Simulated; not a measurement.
# Electron bands of In₂S₃

In₂S₃ (space group Imm2, No. 44); a = 3.969 Å, b = 12.086 Å and c = 5.585 Å. These bands were calculated with the LDA functional (a plane-wave cutoff of 420 eV and 8 × 8 × 8 k-points). Dots are the computed points. Zero is the top of the valence band.

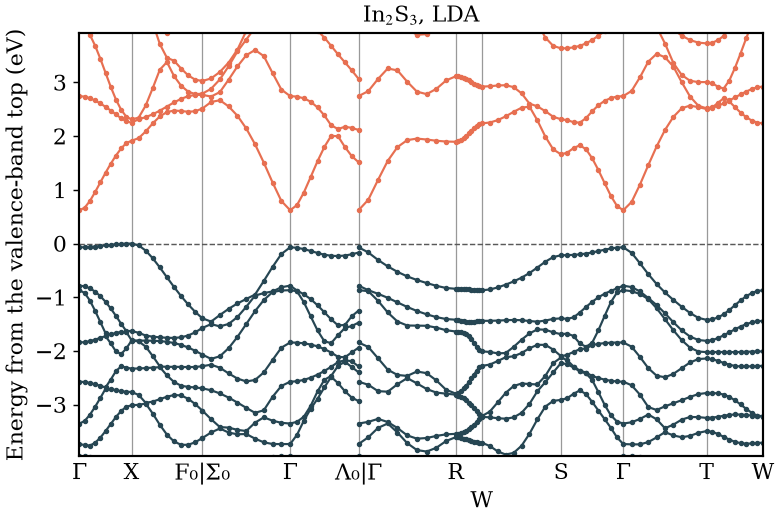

On the lines shown, the highest filled state is at X, the lowest empty one at Γ. The gap between them is 0.62 eV and indirect; the smallest vertical gap is 0.69 eV, at Γ. No spin–orbit coupling is included, which for In changes the bands noticeably. The structure is taken as given: this run doesn't tell whether it is the form that the compound takes at room conditions.

Cost of the run (SCF and bands, LDA, In2S3, 5 atoms, k-mesh 8×8×8, cutoff 420 eV): 13 s of wall time on 1 × NVIDIA H100 80GB HBM3 (shared by up to 6 runs) with 2 threads of AMD EPYC 7R13 (Zen 3), shared host.
